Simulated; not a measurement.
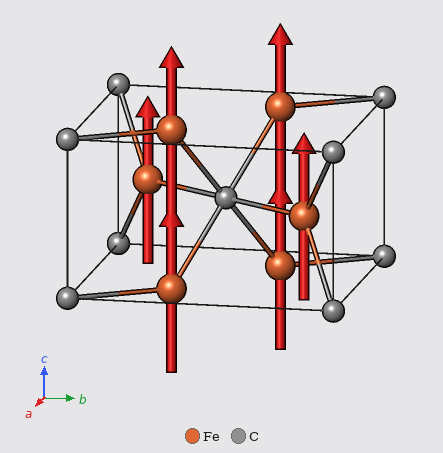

The figure gives a ball-and-stick picture of the atoms, viewed slightly off an axis. Lines trace the edges of the simulation cell. Arrows are the site magnetic moments above 0.25 μB (those induced on non-metal atoms are left out); longer means larger, and red and blue are up and down (without spin-orbit coupling the axis itself is arbitrary).

This is the state reached for Fe2C. Method used: DFT PBEsol, scalar-relativistic, plane waves, PAW. It ran with a plane-wave cutoff of 420 eV, an 8×8×12 k-point grid, Gaussian smearing of 0.1 eV, collinear spins.

### What order do the moments form, and how large are they?

Ferromagnetic (within this cell). Site moments: 4 Fe +1.6 μB. The net spin moment of the whole cell is 6.4 μB.

Starting structure: an entry, possibly a prediction, of the Crystallography Open Database. The atoms were relaxed in a fixed cell with DFT PBEsol, scalar-relativistic, plane waves, PAW.

At this level of theory the run's own cell isn't at rest (stretched, at -11 GPa), so its distances can differ from those at equilibrium, the more so the softer the solid, and its magnetic state may change on relaxation.

The PBEsol relaxation behind this (6 atoms in its input) took 3.8 min (wall time) on 2 threads of Intel Xeon at 2.5 GHz (Skylake/Cascade Lake), with a peak memory of 0.92 GiB. The command was `dft run input.yaml --threads 2 --pin off --max-ram 5120MiB --backend cpu --events-out ev --progress --plain --runs-dir out`. The host was shared, and the program was a development build.
